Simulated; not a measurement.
## SiN2: geometry relaxation (part 1 of 2)

The run: geometry relaxation of SiN2 (6 atoms in the cell). Method and program: DFT LDA, scalar-relativistic, plane waves, PAW, no spin polarisation.

The structure was made by swapping elements on the sites of another compound; it need not be a known phase. It belongs to a series of runs on one base structure; here: O -> N on all its sites, cell and atoms relaxed.

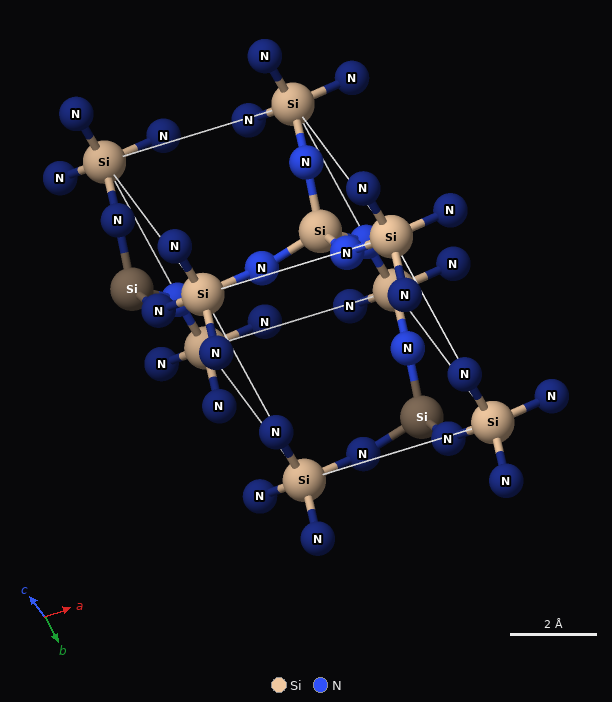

**Figure 1.** The structure as given in the input (ball-and-stick view of the cell of the calculation, seen at an oblique angle; neighbours outside the cell are drawn fainter).

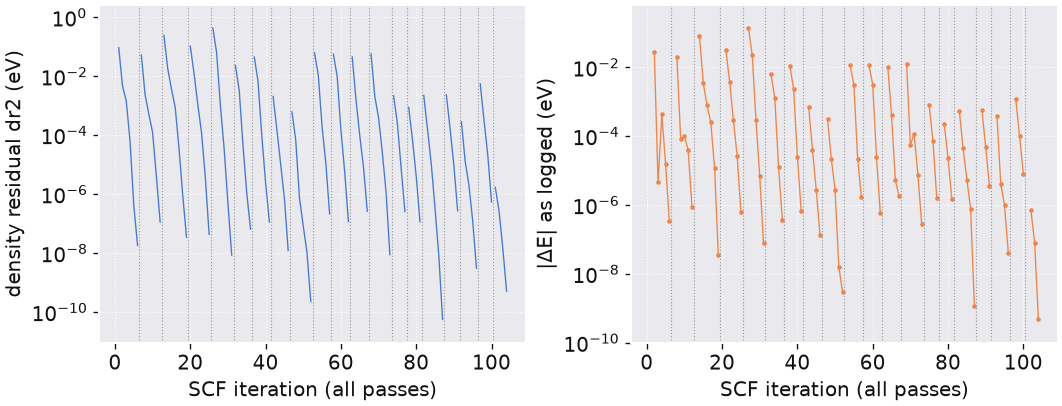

**Figure 2.** Convergence of the self-consistent field: density residual dr2 and size of the energy change against the SCF iteration. The dotted lines part the SCF passes of the relaxation: geometry steps, rejected trials and re-solves on a re-selected basis. The 20 passes take 4 to 7 iterations each, 104 in all.

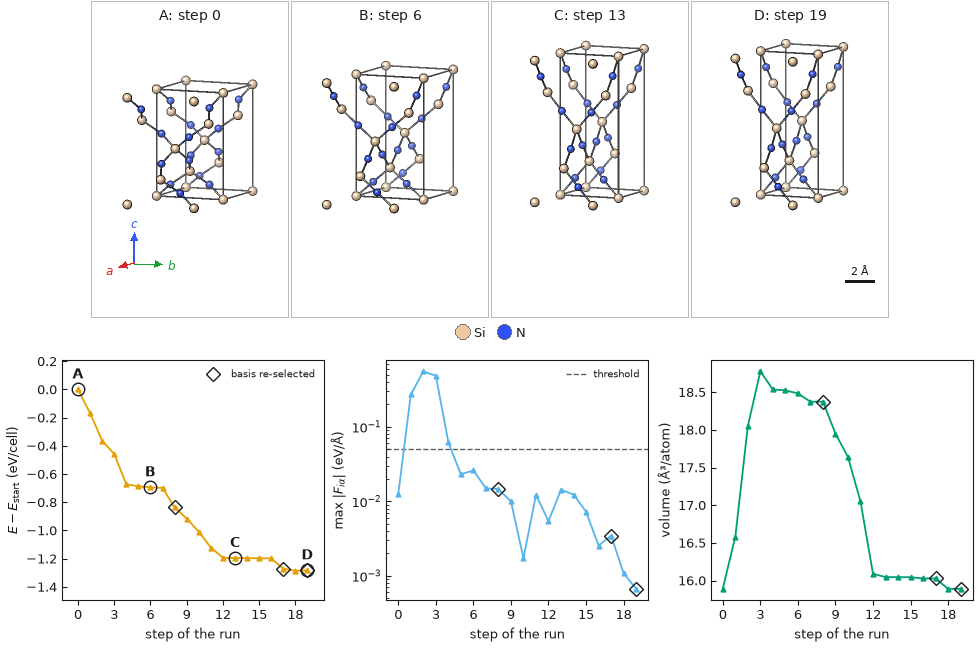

**Figure 3.** Frames of the relaxation (ball-and-stick view of the cell 2 times as large as that of the calculation, set on its symmetry axes, repeated 2 × 1 × 1, seen slightly off an axis) above the curves, on which the letters mark them (the first geometry is step 0 here and step 1 in the log).

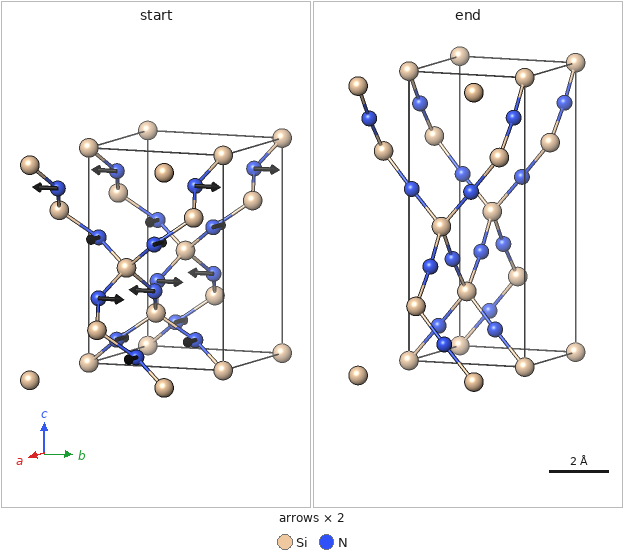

**Figure 4.** Before (left) and after (right) the relaxation, at one scale (ball-and-stick view of the cell 2 times as large as that of the calculation, set on its symmetry axes, repeated 2 × 1 × 1, seen slightly off an axis). The black arrows give the displacements (without the part carried along by the change of the cell), magnified 2 times. The largest moves relative to the cell, 0.49 Å, are those of N3, N4, N5 and N6. Si stays in place. The drawn cell changes at constant volume: a = b 5.053 → 4.355 Å (−13.8 %), c 7.472 → 10.052 Å (+34.5 %). Among the contacts that change: Si1–N3 1.648 → 1.664 Å. Among the angles that change: Si1–N3–Si2 144.8° → 175.8°, N3–Si1–N6 111.0° → 81.9°, N3–Si1–N4 108.7° → 124.8°. The space group stays I-42d (No. 122). The energy falls by 1.285 eV per cell of the calculation in 16 geometry steps. The largest force component goes from 0.013 to 0.00067 eV/Å. Pressure: 8.22 GPa at the start and 0.16 GPa at the end. 2 further SCFs at an unchanged geometry re-selected the plane-wave basis for the new cell. The energy change given includes the shifts at the re-selections in mid-walk, which come without any move. A last SCF at the same geometry on a re-selected plane-wave basis shifts the energy by +2.1 meV per cell of the calculation. (Atoms are counted from 1 in the order of the input.)

These pictures come from the run below.

**Input file**
```yaml
crystal:
  lattice:
    - [-2.5262500357, 2.5262500357, 3.735801184]
    - [2.5262500357, -2.5262500357, 3.735801184]
    - [2.5262500357, 2.5262500357, -3.735801184]
  atoms:
    - { symbol: Si, position: [0.0, 0.0, 0.0] }
    - { symbol: Si, position: [0.75, 0.25, 0.5] }
    - { symbol: "N", position: [0.375, 0.2235465642, 0.3485465642] }
    - { symbol: "N", position: [0.9735465642, 0.625, 0.8485465642] }
    - { symbol: "N", position: [0.7764534358, 0.125, 0.1514534358] }
    - { symbol: "N", position: [0.875, 0.0264534358, 0.6514534358] }
basis:
  ecutwfc: 420
kpoints:
  mp_grid: { grid: [6, 6, 6] }
hamiltonian:
  xc: lda
scf:
  occupations: { method: gaussian, width: 0.1 }
output:
  forces: true
  stress: true
  eigenvalues: true
relax:
  adjacent_minimum: "off"
  f_tol: 0.05
  max_steps: 60
  cell: { stress_tol: 0.5 }
```

Launched with:
```bash
dft run input.yaml --threads 1 --pin off --max-ram 2560MiB --backend cpu --events-out ev --progress --plain --runs-dir out
```

**Output**
```
Engine: dft, aarch64-unknown-linux-gnu
Pseudopotentials: kind: paw
Pseudopotential: Si, paw, valence charge 4, recommended cutoff 420 eV (normal), Si.paw
Pseudopotential: N, paw, valence charge 5, recommended cutoff 420 eV (normal), N.paw
Functional definition: SPW92
  exchange = slater_x
  correlation = pw_c
Crystal: 6 atoms, lattice volume = 95.367 Å³
Basis set: ecut = 420 eV, 1857 PW (Γ)
Bands: 20, of which v1, the nominal top of the filled ones, is band 14 counted from 1 (13 counted from 0)
Symmetry: 8 space group operations
Space group: I-42d (ITA 122), of the structure as read, at distance tolerance 4.6e-5 Å
k-points: 30 of 216 (time reversal used)
Non-local potential: Si, projectors of the file, l = 0: 2, l = 1: 2, l = 2: 2
Non-local potential: N, projectors of the file, l = 0: 2, l = 1: 2, l = 2: 1
PAW form: soft (Blöchl's): semilocal exchange-correlation on the pseudo side does not see the compensation charge
PAW frozen core: Si, regenerated for the run's functional, and the local potential with it (the file was generated under x = pbe(κ = 0.804, μ = 0.2195149727645171), c = pbe(β = 0.06672455060314922))
PAW frozen core: N, regenerated for the run's functional, and the local potential with it (the file was generated under x = pbe(κ = 0.804, μ = 0.2195149727645171), c = pbe(β = 0.06672455060314922))
PAW one-centre angular grid: Si, 110 points (default); XC on 64 Gauss nodes
PAW one-centre angular grid: N, 110 points (default); XC on 64 Gauss nodes
Initial density: superposition of atomic densities (neutral atoms: chi_scale 0, normalization atom), corrected by the library's trained network
Initial wavefunctions: pseudopotential atomic-orbital guess
Functional: x = slater, c = lda
SCF iter   1: F=—  HF=-2709.662792 eV  |F-HF|=—  |Δ(HF+E_count)|=         —  Δρ=1.03e-2  dr2=9.30e-2  ethr=1.77e-3  ⟨swp⟩=6.7  Hψ=3786  notcnv=0
preconditioner: auto → LDOS  [metal: Δε(μ)=0.035 eV  Ē_g=12.111 eV  σ=0.100 eV  W_gap=0.20  n_scr=14 (ndim 8)  ℏωp=20.1 eV  f_vac=0.187  D(μ)=4.24/eV (n_scr^D=34)  β→1.0]
SCF iter   2: F=—  HF=-2709.634601 eV  |F-HF|=—  |Δ(HF+E_count)|=   2.82e-2  Δρ=3.60e-3  dr2=4.74e-3  ethr=3.32e-4  ⟨swp⟩=2.0  Hψ=1286  notcnv=0  defer=7
SCF iter   3: F=—  HF=-2709.634605 eV  |F-HF|=—  |Δ(HF+E_count)|=   4.52e-6  Δρ=1.74e-3  dr2=1.44e-3  ethr=1.69e-5  ⟨swp⟩=2.0  Hψ=1008  notcnv=0  defer=7
SCF iter   4: F=—  HF=-2709.634179 eV  |F-HF|=—  |Δ(HF+E_count)|=   4.26e-4  Δρ=4.03e-4  dr2=6.34e-5  ethr=5.14e-6  ⟨swp⟩=2.1  Hψ=991  notcnv=0  defer=7
SCF iter   5: F=—  HF=-2709.634163 eV  |F-HF|=—  |Δ(HF+E_count)|=   1.54e-5  Δρ=2.93e-5  dr2=4.15e-7  ethr=2.26e-7  ⟨swp⟩=2.3  Hψ=960  notcnv=0  defer=7
SCF iter   6: F=-2709.634164 eV  HF=-2709.634164 eV  |F-HF|=5.62e-9  |Δ(HF+E_count)|=   3.35e-7  Δρ=5.31e-6  dr2=1.81e-8  ethr=3.57e-10  ⟨swp⟩=8.5  Hψ=3006  notcnv=0
SCF 1 converged in 6 iterations: F = -2709.634164 eV  dr2 = 1.81e-8
  greatest PAW one-centre occupation: 0.814 electrons in one spin orbital (limit 2), on the N atom at site 5 (counted from 0), in its partial waves of l = 0
relax step   1: F+E_penalty+E_count = -2709.63416370 eV  Δ(F+E_penalty+E_count) = +0.000e0 eV  max|allowed force component| = 1.274e-2 eV/Å  Δτ_max = 0.0000 Å  P = +8.221 GPa  Ω = 95.367 Å³  (6 SCF iters, dr2 threshold 1.00e-7 eV, accepted)
Crystal: 6 atoms, lattice volume = 99.495 Å³
Basis set: ecut = 420 eV, 1933 PW (Γ)
Initial density: handed on by an earlier stage of this run
Initial wavefunctions: those handed on with the density
iter 1 solved again at ethr=1.82e-4 eV; its pass at ethr=3.10e-3 eV (dr2=5.11e-2 eV) is discarded
SCF iter   1: F=—  HF=-2709.821122 eV  |F-HF|=—  |Δ(HF+E_count)|=         —  Δρ=7.93e-3  dr2=5.28e-2  ethr=1.82e-4  ⟨swp⟩=1.0  Hψ=3814  notcnv=0
preconditioner: auto → LDOS  [metal: Δε(μ)=0.005 eV  Ē_g=11.917 eV  σ=0.100 eV  W_gap=0.03  n_scr=14 (ndim 8)  ℏωp=19.7 eV  f_vac=0.204  D(μ)=5.16/eV (n_scr^D=58)  β→1.0]
SCF iter   2: F=—  HF=-2709.801537 eV  |F-HF|=—  |Δ(HF+E_count)|=   1.96e-2  Δρ=2.54e-3  dr2=2.35e-3  ethr=1.82e-4  ⟨swp⟩=2.0  Hψ=1039  notcnv=0
SCF iter   3: F=—  HF=-2709.801455 eV  |F-HF|=—  |Δ(HF+E_count)|=   8.18e-5  Δρ=7.63e-4  dr2=5.14e-4  ethr=8.38e-6  ⟨swp⟩=2.0  Hψ=1022  notcnv=0
SCF iter   4: F=—  HF=-2709.801355 eV  |F-HF|=—  |Δ(HF+E_count)|=   1.00e-4  Δρ=4.72e-4  dr2=1.22e-4  ethr=1.83e-6  ⟨swp⟩=2.8  Hψ=1016  notcnv=0
SCF iter   5: F=—  HF=-2709.801316 eV  |F-HF|=—  |Δ(HF+E_count)|=   3.84e-5  Δρ=7.67e-5  dr2=3.94e-6  ethr=4.36e-7  ⟨swp⟩=2.0  Hψ=978  notcnv=0
SCF iter   6: F=-2709.801315 eV  HF=-2709.801315 eV  |F-HF|=4.87e-8  |Δ(HF+E_count)|=   8.77e-7  Δρ=1.42e-5  dr2=1.12e-7  ethr=2.14e-9  ⟨swp⟩=7.7  Hψ=3140  notcnv=0
SCF 2 converged in 6 iterations: F = -2709.801315 eV  dr2 = 1.12e-7
[... from here on the iterations of each SCF are left out, up to the last one ...]
relax step   2: F+E_penalty+E_count = -2709.80131539 eV  Δ(F+E_penalty+E_count) = -1.672e-1 eV  max|allowed force component| = 2.724e-1 eV/Å  Δτ_max = 0.0311 Å  P = +3.523 GPa  Ω = 99.495 Å³  energy of the carried Pulay correction = -1.199e-2 eV  (6 SCF iters, dr2 threshold 6.00e-7 eV, accepted)
Crystal: 6 atoms, lattice volume = 108.301 Å³
Basis set: ecut = 420 eV, 2125 PW (Γ)
preconditioner: auto → LDOS  [metal: Δε(μ)=0.012 eV  Ē_g=11.667 eV  σ=0.100 eV  W_gap=0.07  n_scr=14 (ndim 8)  ℏωp=18.9 eV  f_vac=0.251  D(μ)=6.27/eV (n_scr^D=60)  β→1.0]
SCF 3 converged in 7 iterations: F = -2709.997428 eV  dr2 = 3.44e-8
relax step   3: F+E_penalty+E_count = -2709.99742815 eV  Δ(F+E_penalty+E_count) = -1.961e-1 eV  max|allowed force component| = 5.568e-1 eV/Å  Δτ_max = 0.1043 Å  P = -3.186 GPa  Ω = 108.301 Å³  energy of the carried Pulay correction = -3.594e-2 eV  (7 SCF iters, dr2 threshold 6.00e-7 eV, accepted)
Crystal: 6 atoms, lattice volume = 112.656 Å³
Basis set: ecut = 420 eV, 2221 PW (Γ)
preconditioner: auto → LDOS  [metal: Δε(μ)=0.018 eV  Ē_g=11.675 eV  σ=0.100 eV  W_gap=0.10  n_scr=14 (ndim 8)  ℏωp=18.5 eV  f_vac=0.259  D(μ)=5.31/eV (n_scr^D=58)  β→1.0]
SCF 4 converged in 6 iterations: F = -2710.091669 eV  dr2 = 4.30e-8
relax step   4: F+E_penalty+E_count = -2710.09166895 eV  Δ(F+E_penalty+E_count) = -9.424e-2 eV  max|allowed force component| = 4.856e-1 eV/Å  Δτ_max = 0.0957 Å  P = -5.071 GPa  Ω = 112.656 Å³  energy of the carried Pulay correction = -4.701e-2 eV  (6 SCF iters, dr2 threshold 6.00e-7 eV, accepted)
Crystal: 6 atoms, lattice volume = 111.213 Å³
Basis set: ecut = 420 eV, 2189 PW (Γ)
preconditioner: auto → LDOS  [metal: Δε(μ)=0.010 eV  Ē_g=12.053 eV  σ=0.100 eV  W_gap=0.06  n_scr=14 (ndim 8)  ℏωp=18.6 eV  f_vac=0.258  D(μ)=3.99/eV (n_scr^D=26)  β→1.0]
SCF 5 converged in 6 iterations: F = -2710.306126 eV  dr2 = 8.51e-9
relax step   5: F+E_penalty+E_count = -2710.30612551 eV  Δ(F+E_penalty+E_count) = -2.145e-1 eV  max|allowed force component| = 6.194e-2 eV/Å  Δτ_max = 0.2000 Å  P = +0.965 GPa  Ω = 111.213 Å³  energy of the carried Pulay correction = -4.341e-2 eV  (6 SCF iters, dr2 threshold 6.00e-7 eV, accepted)
Crystal: 6 atoms, lattice volume = 111.143 Å³
Basis set: ecut = 420 eV, 2181 PW (Γ)
preconditioner: auto → LDOS  [metal: Δε(μ)=0.038 eV  Ē_g=11.967 eV  σ=0.100 eV  W_gap=0.21  n_scr=14 (ndim 8)  ℏωp=18.6 eV  f_vac=0.267  D(μ)=4.25/eV (n_scr^D=34)  β→1.0]
SCF 6 converged in 5 iterations: F = -2710.320762 eV  dr2 = 6.50e-8
relax step   6: F+E_penalty+E_count = -2710.32076161 eV  Δ(F+E_penalty+E_count) = -1.464e-2 eV  max|allowed force component| = 2.316e-2 eV/Å  Δτ_max = 0.0419 Å  P = +0.715 GPa  Ω = 111.143 Å³  energy of the carried Pulay correction = -4.318e-2 eV  (5 SCF iters, dr2 threshold 6.00e-7 eV, accepted)
Crystal: 6 atoms, lattice volume = 110.899 Å³
Basis set: ecut = 420 eV, 2159 PW (Γ)
preconditioner: auto → LDOS  [metal: Δε(μ)=0.039 eV  Ē_g=11.865 eV  σ=0.100 eV  W_gap=0.21  n_scr=14 (ndim 8)  ℏωp=18.7 eV  f_vac=0.261  D(μ)=4.42/eV (n_scr^D=34)  β→1.0]
SCF 7 converged in 5 iterations: F = -2710.328365 eV  dr2 = 1.12e-7
relax step   7: F+E_penalty+E_count = -2710.32836536 eV  Δ(F+E_penalty+E_count) = -7.604e-3 eV  max|allowed force component| = 2.601e-2 eV/Å  Δτ_max = 0.0510 Å  P = -0.574 GPa  Ω = 110.899 Å³  energy of the carried Pulay correction = -4.246e-2 eV  (5 SCF iters, dr2 threshold 6.00e-7 eV, accepted)
Crystal: 6 atoms, lattice volume = 110.241 Å³
preconditioner: auto → LDOS  [metal: Δε(μ)=0.026 eV  Ē_g=11.904 eV  σ=0.100 eV  W_gap=0.14  n_scr=14 (ndim 8)  ℏωp=18.7 eV  f_vac=0.260  D(μ)=4.35/eV (n_scr^D=34)  β→1.0]
SCF 8 converged in 5 iterations: F = -2710.332050 eV  dr2 = 1.21e-8
relax step   8: F+E_penalty+E_count = -2710.33204967 eV  Δ(F+E_penalty+E_count) = -3.684e-3 eV  max|allowed force component| = 1.499e-2 eV/Å  Δτ_max = 0.0092 Å  P = +0.049 GPa  Ω = 110.241 Å³  energy of the carried Pulay correction = -4.076e-2 eV  (5 SCF iters, dr2 threshold 6.00e-7 eV, accepted)
Initial wavefunctions: pseudopotential atomic-orbital guess (no wavefunctions were taken with the density)
preconditioner: auto → LDOS  [metal: Δε(μ)=0.020 eV  Ē_g=11.894 eV  σ=0.100 eV  W_gap=0.11  n_scr=14 (ndim 8)  ℏωp=18.7 eV  f_vac=0.261  D(μ)=4.34/eV (n_scr^D=34)  β→1.0]
SCF 9 converged in 6 iterations: F = -2710.469828 eV  dr2 = 2.25e-10
relax step   9: F+E_penalty+E_count = -2710.46982789 eV  Δ(F+E_penalty+E_count) = -1.378e-1 eV  max|allowed force component| = 1.461e-2 eV/Å  Δτ_max = 0.0000 Å  P = +1.389 GPa  Ω = 110.241 Å³  stress off target by 2.96e0 GPa  SCF on the basis re-selected at this cell (its energy is not comparable with the rows above)  (6 SCF iters)
basis re-selected at this cell: Δ(F+E_penalty+E_count) = -1.378e-1 eV, ΔP = +1.340 GPa vs the last step (what re-selecting the basis moved, of the pressure what is left beyond the Pulay correction that the steps carried, after the strain that the cell walked since its last selection, with what the two solves' SCF thresholds leave and, on support functions, any second-order correction that the steps lacked; it is no measure of the basis error at this ecutwfc). The dense FFT grid was sized anew with the basis: this SCF ran on 40×40×40 points, the steps before it on 36×36×36, so part of this shift can come from that change (see relax.cell in the input reference). This SCF's stress stands 2.96e0 GPa from its target on what of the cell is left free (relax.cell.stress_tol is 5.00e-1 GPa) and its largest allowed force component is 1.46e-2 eV/Å (relax.f_tol is 5.00e-2 eV/Å): not within both, so this SCF does not close the relaxation
Crystal: 6 atoms, lattice volume = 107.704 Å³
Basis set: ecut = 420 eV, 2067 PW (Γ)
preconditioner: auto → LDOS  [metal: Δε(μ)=0.011 eV  Ē_g=11.906 eV  σ=0.100 eV  W_gap=0.06  n_scr=14 (ndim 8)  ℏωp=18.9 eV  f_vac=0.244  D(μ)=4.10/eV (n_scr^D=34)  β→1.0]
SCF 10 converged in 5 iterations: F = -2710.549320 eV  dr2 = 2.12e-7
relax step  10: F+E_penalty+E_count = -2710.54932024 eV  Δ(F+E_penalty+E_count) = -7.949e-2 eV  max|allowed force component| = 9.986e-3 eV/Å  Δτ_max = 0.0076 Å  P = +1.284 GPa  Ω = 107.704 Å³  energy of the carried Pulay correction = +6.429e-3 eV  (5 SCF iters, dr2 threshold 6.00e-7 eV, accepted)
Crystal: 6 atoms, lattice volume = 105.835 Å³
Basis set: ecut = 420 eV, 2071 PW (Γ)
preconditioner: auto → LDOS  [metal: Δε(μ)=0.022 eV  Ē_g=11.869 eV  σ=0.100 eV  W_gap=0.12  n_scr=14 (ndim 8)  ℏωp=19.1 eV  f_vac=0.235  D(μ)=2.95/eV (n_scr^D=14)  β→1.0]
SCF 11 converged in 5 iterations: F = -2710.642284 eV  dr2 = 1.16e-7
relax step  11: F+E_penalty+E_count = -2710.64228398 eV  Δ(F+E_penalty+E_count) = -9.296e-2 eV  max|allowed force component| = 1.730e-3 eV/Å  Δτ_max = 0.0093 Å  P = -0.439 GPa  Ω = 105.835 Å³  energy of the carried Pulay correction = +1.063e-2 eV  (5 SCF iters, dr2 threshold 6.00e-7 eV, accepted)
Crystal: 6 atoms, lattice volume = 102.299 Å³
Basis set: ecut = 420 eV, 2017 PW (Γ)
preconditioner: auto → LDOS  [metal: Δε(μ)=0.038 eV  Ē_g=11.872 eV  σ=0.100 eV  W_gap=0.21  n_scr=14 (ndim 8)  ℏωp=19.4 eV  f_vac=0.213  D(μ)=2.84/eV (n_scr^D=14)  β→1.0]
SCF 12 converged in 5 iterations: F = -2710.755179 eV  dr2 = 2.59e-7
relax step  12: F+E_penalty+E_count = -2710.75517867 eV  Δ(F+E_penalty+E_count) = -1.129e-1 eV  max|allowed force component| = 1.223e-2 eV/Å  Δτ_max = 0.0103 Å  P = -1.566 GPa  Ω = 102.299 Å³  energy of the carried Pulay correction = +1.701e-2 eV  (5 SCF iters, dr2 threshold 6.00e-7 eV, accepted)
Crystal: 6 atoms, lattice volume = 96.540 Å³
Basis set: ecut = 420 eV, 1929 PW (Γ)
preconditioner: auto → LDOS  [metal: Δε(μ)=0.037 eV  Ē_g=12.019 eV  σ=0.100 eV  W_gap=0.21  n_scr=14 (ndim 8)  ℏωp=20.0 eV  f_vac=0.178  D(μ)=2.57/eV (n_scr^D=14)  β→1.0]
SCF 13 converged in 6 iterations: F = -2710.827206 eV  dr2 = 8.81e-9
relax step  13: F+E_penalty+E_count = -2710.82720608 eV  Δ(F+E_penalty+E_count) = -7.203e-2 eV  max|allowed force component| = 5.434e-3 eV/Å  Δτ_max = 0.0071 Å  P = -1.112 GPa  Ω = 96.540 Å³  energy of the carried Pulay correction = +2.432e-2 eV  (6 SCF iters, dr2 threshold 6.00e-7 eV, accepted)
Crystal: 6 atoms, lattice volume = 96.278 Å³
Basis set: ecut = 420 eV, 1897 PW (Γ)
preconditioner: auto → LDOS  [metal: Δε(μ)=0.042 eV  Ē_g=12.036 eV  σ=0.100 eV  W_gap=0.23  n_scr=14 (ndim 8)  ℏωp=20.0 eV  f_vac=0.199  D(μ)=2.62/eV (n_scr^D=14)  β→1.0]
SCF 14 converged in 4 iterations: F = -2710.829793 eV  dr2 = 2.54e-7
relax step  14: F+E_penalty+E_count = -2710.82979343 eV  Δ(F+E_penalty+E_count) = -2.587e-3 eV  max|allowed force component| = 1.432e-2 eV/Å  Δτ_max = 0.0049 Å  P = +0.312 GPa  Ω = 96.278 Å³  energy of the carried Pulay correction = +2.449e-2 eV  (4 SCF iters, dr2 threshold 6.00e-7 eV, accepted)
Crystal: 6 atoms, lattice volume = 96.269 Å³
preconditioner: auto → LDOS  [metal: Δε(μ)=0.039 eV  Ē_g=12.012 eV  σ=0.100 eV  W_gap=0.21  n_scr=14 (ndim 8)  ℏωp=20.0 eV  f_vac=0.199  D(μ)=2.58/eV (n_scr^D=14)  β→1.0]
SCF 15 converged in 4 iterations: F = -2710.830583 eV  dr2 = 1.15e-7
```

The LDA cell relaxation behind this (6 atoms in its input) needed 2.3 min of wall time on one thread of Arm Neoverse V1, with a peak memory of 0.34 GiB. The host was shared, so the time is rough. The program was a development build.
